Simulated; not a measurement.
**Optical response of a layer of Zn2SeS (model structure)**

Aim: how much light one layer of Zn2SeS (model structure) absorbs, and at which energies. The structure is a model built here, which may or may not match a known phase.

Program: an electronic-structure code. Level of theory: DFT, PBE, plane-wave PAW, default files, scalar-relativistic, independent-particle optical response without local fields. Results are calculated unless marked as measured.

### 1. The starting structure

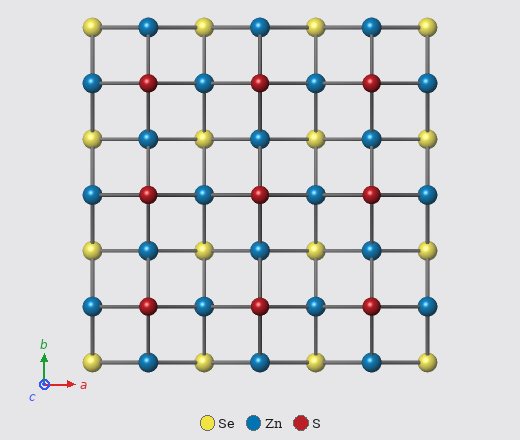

Start, viewed from above; selenium yellow, zinc blue, sulfur red. 3×3×1 cells are drawn. Some periodic images of atoms are drawn too.

The cell holds 4 atoms: 1 Se, 2 Zn and 1 S. Its edges and angles: a = 3.993 Å, b = 3.993 Å, c = 29.613 Å, α = 90.0°, β = 90.0°, γ = 90.0°. The Se of the upper face replaced by S in a single layer of ZnSe. Vacuum lies along c. The height across the vacuum is the one that the program set for its solve, not the one typed.

### 2. Relaxation

Spectra hang on bond lengths, so the cell is first brought to its minimum.

This step: DFT, PBE, plane-wave PAW, default files, scalar-relativistic, relaxation.

Input file input.yaml:

```yaml
crystal:
  lattice:
    - [3.99312767, 0.0, 0.0]
    - [0.0, 3.99312767, 0.0]
    - [0.0, 0.0, 18.9900116]
  atoms:
    - { symbol: Se, position: [0.0, 0.0, 0.42346997] }
    - { symbol: Zn, position: [0.0, 0.5, 0.5] }
    - { symbol: Zn, position: [0.5, 0.0, 0.5] }
    - { symbol: S, position: [0.5, 0.5, 0.57653003] }
  periodic: [true, true, false]
kpoints:
  mp_grid: { grid: [7, 7, 1] }
scf:
  occupations: { method: fermi_dirac, width: 0.05 }
hamiltonian:
  xc: pbe
  pseudopotentials: { kind: paw }
output:
  forces: true
  stress: true
relax:
  f_tol: 0.02
  max_steps: 50
  cell: {}
```

On the command line:

```console
$ dft run input.yaml --threads 4 --pin off --max-ram 8192MiB --backend cpu --events-out ev --progress --plain --runs-dir out
```

Numbers of over 12 decimals in the logs are rounded to 6 here.

The program printed:

```text
Warning: crystal.periodic: the lattice vector that does not repeat stood 0.000° off the slab's normal, 18.990 Å along it as the deck builds it. The run solves the slab on a vector along the normal, 29.613 Å long, with every atom where it was (on the deck's vector they left 16.08 Å outside them, and the widest stretch free of ions among them is 1.45 Å). A fractional position that the run reports is one of the run's ce [...]
crystal.periodic: the lattice vector that does not repeat stood 0.000° off the slab's normal, 18.990 Å along it as the deck builds it. The run solves the slab on a vector along the normal, 29.613 Å long, with every atom where it was (on the deck's vector they left 16.08 Å outside them, and the widest stretch free of ions among them is 1.45 Å). A fractional position that the run reports is one of the run's cell, which [...]
Engine: dft, x86_64-unknown-linux-gnu
Pseudopotentials: kind: paw
Pseudopotential: Se, paw, valence charge 16, recommended cutoff 420 eV (normal), Se.paw
Pseudopotential: Zn, paw, valence charge 12, recommended cutoff 420 eV (normal), Zn.paw
Pseudopotential: S, paw, valence charge 6, recommended cutoff 420 eV (normal), S.paw
Functional definition: PBE
  parameter kappa = 0.804
  parameter beta = 0.066725
  exchange = pbe_x(kappa = kappa, mu = beta*pi^2/3)
  correlation = pbe_c(beta = beta)
Crystal: 4 atoms, lattice volume = 472.185 Å³
Basis set: ecut = 420 eV, 9219 PW (Γ), exchange–correlation on 54×54×400 points (8 copies of the dense FFT grid, shifted against one another)
Bands: 28, of which v1, the nominal top of the filled ones, is band 23 counted from 1 (22 counted from 0)
Symmetry: 8 space group operations
Space group: P4mm (ITA 99), of the structure as read, at distance tolerance 7.8e-5 Å
k-points: 10 of 49
Non-local potential: Se, projectors of the file, l = 0: 2, l = 1: 2, l = 2: 3, l = 3: 1
Non-local potential: Zn, projectors of the file, l = 0: 2, l = 1: 2, l = 2: 3, l = 3: 1
Non-local potential: S, projectors of the file, l = 0: 2, l = 1: 2, l = 2: 2
PAW form: soft (Blöchl's): semilocal exchange-correlation on the pseudo side does not see the compensation charge
PAW one-centre angular grid: Se, 590 points (default); XC on 64 Gauss nodes
PAW one-centre angular grid: Zn, 590 points (default); XC on 64 Gauss nodes
PAW one-centre angular grid: S, 110 points (default); XC on 64 Gauss nodes
Initial density: superposition of atomic densities (neutral atoms: chi_scale 0, normalization atom), corrected by the library's trained network
Initial wavefunctions: pseudopotential atomic-orbital guess
Functional: x = pbe(κ = 0.804, μ = 0.219515), c = pbe(β = 0.066725)
SCF iter   1: F=—  HF=-13011.379766 eV  |F-HF|=—  |Δ(HF+E_count)|=         —  Δρ=1.08e-3  dr2=2.41e-2  ethr=1.77e-3  ⟨swp⟩=14.9  Hψ=2118  notcnv=0
preconditioner: auto → Resta (q_TF=auto, 1.851 Å⁻¹)  ε∞=2.0  [insulator: Δε(μ)=2.658 eV  Ē_g=10.485 eV  σ=0.050 eV  W_gap=1.00  n_scr=52 (ndim 8)  ℏωp=10.3 eV  f_vac=0.793  D(μ)=0.00/eV (n_scr^D=0)  ε∞_Penn≈2.0  vacuum switching on, ρ_ref=8.0e-3 e/Å³]
SCF iter   2: F=—  HF=-13011.376104 eV  |F-HF|=—  |Δ(HF+E_count)|=   3.66e-3  Δρ=5.90e-4  dr2=4.08e-3  ethr=5.23e-5  ⟨swp⟩=3.0  Hψ=657  notcnv=0  defer=9
SCF iter   3: F=—  HF=-13011.376116 eV  |F-HF|=—  |Δ(HF+E_count)|=   1.20e-5  Δρ=2.93e-4  dr2=1.86e-3  ethr=8.87e-6  ⟨swp⟩=2.5  Hψ=472  notcnv=0  defer=9
SCF iter   4: F=—  HF=-13011.376214 eV  |F-HF|=—  |Δ(HF+E_count)|=   9.86e-5  Δρ=1.32e-4  dr2=2.72e-4  ethr=4.05e-6  ⟨swp⟩=2.6  Hψ=441  notcnv=0  defer=9
SCF iter   5: F=—  HF=-13011.376403 eV  |F-HF|=—  |Δ(HF+E_count)|=   1.89e-4  Δρ=7.21e-5  dr2=3.36e-5  ethr=5.92e-7  ⟨swp⟩=3.0  Hψ=518  notcnv=0  defer=9
SCF iter   6: F=—  HF=-13011.376438 eV  |F-HF|=—  |Δ(HF+E_count)|=   3.46e-5  Δρ=2.84e-5  dr2=5.35e-6  ethr=7.31e-8  ⟨swp⟩=2.9  Hψ=554  notcnv=0  defer=9
SCF iter   7: F=—  HF=-13011.376445 eV  |F-HF|=—  |Δ(HF+E_count)|=   6.94e-6  Δρ=1.01e-5  dr2=4.45e-7  ethr=1.16e-8  ⟨swp⟩=2.9  Hψ=530  notcnv=0  defer=9
SCF iter   8: F=-13011.376446 eV  HF=-13011.376446 eV  |F-HF|=3.73e-8  |Δ(HF+E_count)|=   9.23e-7  Δρ=1.41e-6  dr2=7.71e-9  ethr=2.17e-10  ⟨swp⟩=6.5  Hψ=1349  notcnv=0
SCF 1 converged in 8 iterations: F = -13011.376446 eV  dr2 = 7.71e-9
  greatest PAW one-centre occupation: 1.000 electrons in one spin orbital (limit 2), on the Se atom at site 0 (counted from 0), in its partial waves of l = 2
relax step   1: F+E_penalty+E_count = -13011.37644587 eV  Δ(F+E_penalty+E_count) = +0.000e0 eV  max|allowed force component| = 8.055e-1 eV/Å  Δτ_max = 0.0000 Å  P = +0.662 N/m  Ω = 472.185 Å³  fix = [c, alpha, beta]  reactions: c +0.000 N/m  (8 SCF iters, dr2 threshold 1.00e-7 eV, accepted)
Crystal: 4 atoms, lattice volume = 479.303 Å³
Basis set: ecut = 420 eV, 9403 PW (Γ), exchange–correlation on 54×54×400 points (8 copies of the dense FFT grid, shifted against one another)
Initial density: handed on by an earlier stage of this run
Initial wavefunctions: those handed on with the density
iter 1 solved again at ethr=1.10e-4 eV; its pass at ethr=3.10e-3 eV (dr2=5.08e-2 eV) is discarded
SCF iter   1: F=—  HF=-13011.454346 eV  |F-HF|=—  |Δ(HF+E_count)|=         —  Δρ=1.19e-3  dr2=5.25e-2  ethr=1.10e-4  ⟨swp⟩=2.0  Hψ=1906  notcnv=0
preconditioner: auto → Resta (q_TF=auto, 1.846 Å⁻¹)  ε∞=1.9  [insulator: Δε(μ)=2.522 eV  Ē_g=10.531 eV  σ=0.050 eV  W_gap=1.00  n_scr=52 (ndim 8)  ℏωp=10.2 eV  f_vac=0.793  D(μ)=0.00/eV (n_scr^D=0)  ε∞_Penn≈1.9  vacuum switching on, ρ_ref=8.0e-3 e/Å³]
SCF iter   2: F=—  HF=-13011.451999 eV  |F-HF|=—  |Δ(HF+E_count)|=   2.35e-3  Δρ=1.34e-3  dr2=4.43e-2  ethr=1.10e-4  ⟨swp⟩=4.0  Hψ=593  notcnv=0  defer=3
SCF iter   3: F=—  HF=-13011.445842 eV  |F-HF|=—  |Δ(HF+E_count)|=   6.16e-3  Δρ=4.45e-4  dr2=1.16e-3  ethr=9.63e-5  ⟨swp⟩=2.7  Hψ=366  notcnv=0  defer=4
SCF iter   4: F=—  HF=-13011.445629 eV  |F-HF|=—  |Δ(HF+E_count)|=   2.13e-4  Δρ=1.33e-4  dr2=9.24e-5  ethr=2.52e-6  ⟨swp⟩=2.7  Hψ=557  notcnv=0  defer=4
SCF iter   5: F=—  HF=-13011.445548 eV  |F-HF|=—  |Δ(HF+E_count)|=   8.12e-5  Δρ=5.49e-5  dr2=1.24e-5  ethr=2.01e-7  ⟨swp⟩=3.1  Hψ=545  notcnv=0  defer=4
SCF iter   6: F=—  HF=-13011.445550 eV  |F-HF|=—  |Δ(HF+E_count)|=   2.77e-6  Δρ=1.68e-5  dr2=2.13e-6  ethr=2.69e-8  ⟨swp⟩=2.9  Hψ=580  notcnv=0  defer=4
SCF iter   7: F=-13011.445551 eV  HF=-13011.445551 eV  |F-HF|=2.04e-7  |Δ(HF+E_count)|=   7.92e-7  Δρ=5.47e-6  dr2=1.59e-7  ethr=8.70e-10  ⟨swp⟩=6.3  Hψ=1326  notcnv=0
SCF 2 converged in 7 iterations: F = -13011.445551 eV  dr2 = 1.59e-7
relax step   2: F+E_penalty+E_count = -13011.44555128 eV  Δ(F+E_penalty+E_count) = -6.911e-2 eV  max|allowed force component| = 1.953e-1 eV/Å  Δτ_max = 0.0545 Å  P = +0.257 N/m  Ω = 479.303 Å³  energy of the carried Pulay correction = -5.021e-4 eV  fix = [c, alpha, beta]  reactions: c +0.000 N/m  (7 SCF iters, dr2 threshold 4.00e-7 eV, accepted)
Crystal: 4 atoms, lattice volume = 483.360 Å³
Basis set: ecut = 420 eV, 9475 PW (Γ), exchange–correlation on 54×54×400 points (8 copies of the dense FFT grid, shifted against one another)
iter 1 solved again at ethr=9.84e-6 eV; its pass at ethr=3.10e-3 eV (dr2=4.53e-3 eV) is discarded
SCF iter   1: F=—  HF=-13011.451349 eV  |F-HF|=—  |Δ(HF+E_count)|=         —  Δρ=4.03e-4  dr2=4.68e-3  ethr=9.84e-6  ⟨swp⟩=3.7  Hψ=1738  notcnv=0
preconditioner: auto → Resta (q_TF=auto, 1.843 Å⁻¹)  ε∞=1.9  [insulator: Δε(μ)=2.438 eV  Ē_g=10.520 eV  σ=0.050 eV  W_gap=1.00  n_scr=52 (ndim 8)  ℏωp=10.1 eV  f_vac=0.794  D(μ)=0.00/eV (n_scr^D=0)  ε∞_Penn≈1.9  vacuum switching on, ρ_ref=8.0e-3 e/Å³]
SCF iter   2: F=—  HF=-13011.451062 eV  |F-HF|=—  |Δ(HF+E_count)|=   2.87e-4  Δρ=3.99e-4  dr2=3.67e-3  ethr=9.84e-6  ⟨swp⟩=2.5  Hψ=446  notcnv=0
SCF iter   3: F=—  HF=-13011.450557 eV  |F-HF|=—  |Δ(HF+E_count)|=   5.06e-4  Δρ=1.54e-4  dr2=1.40e-4  ethr=7.98e-6  ⟨swp⟩=2.0  Hψ=310  notcnv=0
SCF iter   4: F=—  HF=-13011.450480 eV  |F-HF|=—  |Δ(HF+E_count)|=   7.68e-5  Δρ=4.44e-5  dr2=1.18e-5  ethr=3.04e-7  ⟨swp⟩=2.7  Hψ=523  notcnv=0
SCF iter   5: F=—  HF=-13011.450479 eV  |F-HF|=—  |Δ(HF+E_count)|=   9.47e-7  Δρ=1.89e-5  dr2=1.41e-6  ethr=2.56e-8  ⟨swp⟩=3.0  Hψ=547  notcnv=0
SCF iter   6: F=-13011.450479 eV  HF=-13011.450479 eV  |F-HF|=9.88e-8  |Δ(HF+E_count)|=   4.14e-7  Δρ=7.76e-6  dr2=3.27e-7  ethr=8.70e-10  ⟨swp⟩=6.6  Hψ=1408  notcnv=0
SCF 3 converged in 6 iterations: F = -13011.450479 eV  dr2 = 3.27e-7
relax step   3: F+E_penalty+E_count = -13011.45047926 eV  Δ(F+E_penalty+E_count) = -4.928e-3 eV  max|allowed force component| = 1.174e-2 eV/Å  Δτ_max = 0.0228 Å  P = +0.127 N/m  Ω = 483.360 Å³  energy of the carried Pulay correction = -7.849e-4 eV  fix = [c, alpha, beta]  reactions: c +0.000 N/m  (6 SCF iters, dr2 threshold 4.00e-7 eV, accepted)
[...]
relax step   4: F+E_penalty+E_count = -13011.45057635 eV  Δ(F+E_penalty+E_count) = -9.710e-5 eV  max|allowed force component| = 1.939e-2 eV/Å  Δτ_max = 0.0007 Å  P = +0.010 N/m  Ω = 484.692 Å³  energy of the carried Pulay correction = -8.773e-4 eV  fix = [c, alpha, beta]  reactions: c +0.000 N/m  (6 SCF iters, dr2 threshold 2.44e-8 eV, accepted)
Basis set: ecut = 420 eV, 9507 PW (Γ), exchange–correlation on 60×60×400 points (8 copies of the dense FFT grid, shifted against one another)
Initial wavefunctions: pseudopotential atomic-orbital guess (no wavefunctions were taken with the density)
iter 1 solved again at ethr=2.78e-6 eV; its pass at ethr=3.10e-3 eV (dr2=1.28e-3 eV) is discarded
SCF iter   1: F=—  HF=-13011.440917 eV  |F-HF|=—  |Δ(HF+E_count)|=         —  Δρ=2.05e-4  dr2=5.48e-6  ethr=2.78e-6  ⟨swp⟩=4.0  Hψ=2957  notcnv=0
eigensolver tolerance schedule: the retry pair's looser diagonalisation over-reported the residual by 232.20 of it (diagonalisation noise at 0.26 of the residual, at the tolerance the schedule requests for it); recorded, not acted on — ethr = c·dr2/N_el stays at c = 1.0e-1
preconditioner: auto → Resta (q_TF=auto, 1.843 Å⁻¹)  ε∞=1.9  [insulator: Δε(μ)=2.420 eV  Ē_g=10.493 eV  σ=0.050 eV  W_gap=1.00  n_scr=52 (ndim 8)  ℏωp=10.1 eV  f_vac=0.794  D(μ)=0.00/eV (n_scr^D=0)  ε∞_Penn≈1.9  vacuum switching on, ρ_ref=8.0e-3 e/Å³]
SCF iter   2: F=—  HF=-13011.447662 eV  |F-HF|=—  |Δ(HF+E_count)|=   6.74e-3  Δρ=1.05e-4  dr2=2.84e-6  ethr=1.19e-8  ⟨swp⟩=4.4  Hψ=809  notcnv=0
SCF iter   3: F=—  HF=-13011.450546 eV  |F-HF|=—  |Δ(HF+E_count)|=   2.88e-3  Δρ=4.14e-5  dr2=6.52e-7  ethr=6.18e-9  ⟨swp⟩=3.1  Hψ=561  notcnv=0
SCF iter   4: F=—  HF=-13011.451433 eV  |F-HF|=—  |Δ(HF+E_count)|=   8.86e-4  Δρ=7.16e-6  dr2=2.11e-7  ethr=1.42e-9  ⟨swp⟩=3.2  Hψ=619  notcnv=0  defer=1
SCF iter   5: F=—  HF=-13011.451480 eV  |F-HF|=—  |Δ(HF+E_count)|=   4.70e-5  Δρ=2.94e-6  dr2=6.87e-8  ethr=4.58e-10  ⟨swp⟩=2.6  Hψ=381  notcnv=0  defer=1
SCF iter   6: F=—  HF=-13011.451488 eV  |F-HF|=—  |Δ(HF+E_count)|=   8.38e-6  Δρ=1.27e-6  dr2=5.44e-9  ethr=1.49e-10  ⟨swp⟩=2.3  Hψ=380  notcnv=0  defer=1
SCF iter   7: F=—  HF=-13011.451492 eV  |F-HF|=—  |Δ(HF+E_count)|=   3.89e-6  Δρ=3.90e-7  dr2=3.18e-10  ethr=1.18e-11  ⟨swp⟩=2.9  Hψ=491  notcnv=0  defer=1
SCF iter   8: F=—  HF=-13011.451492 eV  |F-HF|=—  |Δ(HF+E_count)|=   7.23e-7  Δρ=1.08e-7  dr2=4.29e-11  ethr=1.00e-12  ⟨swp⟩=3.2  Hψ=587  notcnv=0  defer=1
SCF iter   9: F=-13011.451493 eV  HF=-13011.451493 eV  |F-HF|=6.95e-9  |Δ(HF+E_count)|=   5.48e-8  Δρ=3.10e-8  dr2=5.31e-12  ethr=1.00e-12  ⟨swp⟩=8.7  Hψ=1765  notcnv=0
SCF 5 converged in 9 iterations: F = -13011.451493 eV  dr2 = 5.31e-12
relax step   5: F+E_penalty+E_count = -13011.45149256 eV  Δ(F+E_penalty+E_count) = -9.162e-4 eV  max|allowed force component| = 1.980e-2 eV/Å  Δτ_max = 0.0000 Å  P = +0.011 N/m  Ω = 484.692 Å³  fix = [c, alpha, beta]  reactions: c +0.000 N/m  stress off target by 1.15e-2 N/m on what of the cell is left free  SCF on the basis re-selected at this cell (its energy is not comparable with the rows above)  (9 SCF iters)
basis re-selected at this cell: Δ(F+E_penalty+E_count) = -9.162e-4 eV, ΔP = +0.001 N/m vs the last step (what re-selecting the basis moved, of the pressure what is left beyond the Pulay correction that the steps carried, after the strain that the cell walked since its last selection, with what the two solves' SCF thresholds leave and, on support functions, any second-order correction that the steps lacked; it is no measure of the basis error at this ecutwfc). The dense FFT grid was sized anew with the basis: this SCF ran on 30×30×200 points, the steps before it on 27×27×200, so part of this shift can come from that change (see relax.cell in the input reference). [rest of the remark cut]
SCF converged after 9 iterations
Free energy (F): -13011.451493 eV
Harris-Foulkes:  -13011.451493 eV  (|F-HF|=6.95e-9)
Internal energy: -13011.451493 eV  (E = F + TS)
E sigma→0 (E₀):  -13011.451493 eV
Fermi energy:    -5.012002 eV
--- Per-component energies (eV) ---
  E_band       = -946.835393
  E_kinetic    = 485.606155
  E_local      = -78777.154743  (includes V_loc(G=0)·N_el)
  E_nonlocal   = 662.949533
  E_hartree    = 38776.315273
  E_xc         = -474.437750
  E_vxc        = -287.818400  (∫ρ·V_xc dr)
  E_paw        = -6169.243828  (= ΣΔE_a)
  E_vpaw       = -583.046813  (= ΣTr[D̂ρ^β])
  E_aug_tail   = -0.001309  (compensation charges beyond the density's cutoff)
  E_ewald      = 32484.515176
  E_smearing   = -0.000000  (= −TS)
  E_closure    = 0.000000  (closes the sum)
  Σ components = -13011.451493   (vs F -13011.451493, Δ=0.00e0)
--- Forces (eV/Å), atoms counted from 1 ---
  atom   1  Se     0.00000000     0.00000000     0.01980133
  atom   2  Zn    -0.00000000     0.00000000    -0.00186314
  atom   3  Zn     0.00000000     0.00000000    -0.00186314
  atom   4  S     -0.00000000     0.00000000    -0.01607415
  max |Σ_I F_I| component: 9.05e-7 eV/Å
--- 2D stress c σ (N/m, compression-positive) ---
        0.011480       0.000000      -0.000000
        0.000000       0.011480       0.000000
       -0.000000       0.000000       0.000000
  P = ½ c Tr σ = 0.0115 N/m
--- Relaxed structure (4 steps of the walk, 4 accepted, 1 SCFs on fresh bases) ---
  F+E_penalty+E_count = -13011.45149256 eV   max|allowed force component| = 1.980e-2 eV/Å   (the final SCF, on the basis selected at the relaxed cell)
  cell:  # Å, volume = 484.6921 Å³
    - [4.045667, 0.0, 0]
    - [0.0, 4.045667, 0.0]
    - [0, 0.0, 29.613225]
  atoms:
    - { symbol: Se, position: [0, 0.0, 0.271199] }
    - { symbol: Zn, position: [0, 0.5, 0.322112] }
    - { symbol: Zn, position: [0.5, 0.0, 0.322112] }
    - { symbol: S, position: [0.5, 0.5, 0.367114] }
```

Run time: 11 s. Hardware: 4 threads of Intel Xeon Platinum 8488C (Sapphire Rapids), shared host; peak memory 0.84 GiB.

With the open boundary the program solves in a cell lengthened to 29.6 Å along the normal; volumes below are of that cell.

The steps of the relaxation:

```tsv
step	energy less that of the first step (eV)	largest force component (eV/Å)	volume (Å³)
1	0.0000	0.8055	472.18
2	-0.0691	0.1953	479.30
3	-0.0740	0.0117	483.36
4	-0.0741	0.0194	484.69
5*	-0.0750	0.0198	484.69
```

Relaxation steps marked * repeat the geometry before them on a plane-wave basis chosen anew for their cell, so energy and pressure can jump there.

The run keeps the 8 symmetry operations that it works with, so distortions that break them were not tested.

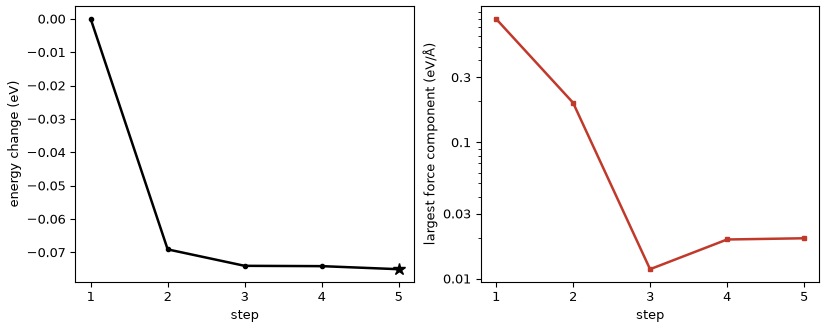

Energy and largest force along the relaxation. Stars mark steps on a basis chosen anew.

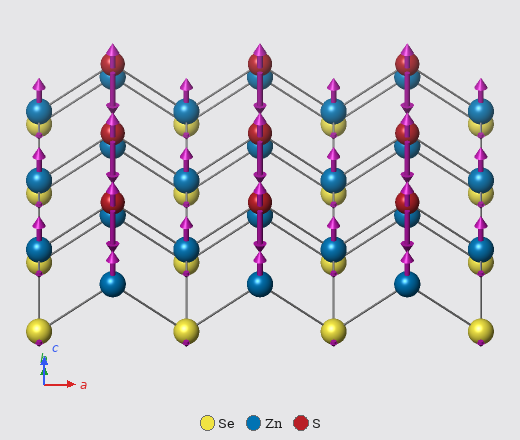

Displacements in the relaxation, exaggerated, measured against the changing cell; the longest in the cell stands for 0.08 Å. 3×3×1 cells are drawn. Some periodic images of atoms are drawn too.

```tsv
cell as run	before	after	change
a (Å)	3.993	4.046	+1.3 %
b (Å)	3.993	4.046	+1.3 %
```

The atoms that moved most (Å, along periodic axes as changes of fractional coordinates times the final cell, across vacuum about the mean position):

```tsv
atom	dx	dy	dz	length
S4	0.000	0.000	-0.077	0.077
Zn2	0.000	0.000	0.044	0.044
Zn3	0.000	0.000	0.044	0.044
Se1	0.000	0.000	-0.011	0.011
```

The relaxed structure:

```cif
data_structure
_symmetry_space_group_name_H-M 'P 1'
_symmetry_Int_Tables_number 1
_cell_length_a 4.0457
_cell_length_b 4.0457
_cell_length_c 29.6132
_cell_angle_alpha 90.000
_cell_angle_beta 90.000
_cell_angle_gamma 90.000
_cell_volume 484.69
loop_
_atom_site_label
_atom_site_type_symbol
_atom_site_fract_x
_atom_site_fract_y
_atom_site_fract_z
_atom_site_occupancy
Se1 Se 0.00000 0.00000 0.27120 1
Zn2 Zn 0.00000 0.50000 0.32211 1
Zn3 Zn 0.50000 0.00000 0.32211 1
S4 S 0.50000 0.50000 0.36711 1
```

The relaxation ends with a largest force component of 0.020 eV/Å.

(Continued in part 2 of 2.)

[Logs are printed without paths, hosts, clocks, repeated set-up lines and the standing remarks that a program may print on its own settings, such as how far it seeks lower states.]

[Hosts, paths, dates, database ids (printed as entryN), source tags and the programs' standing remarks are cut or masked in the printed files.]
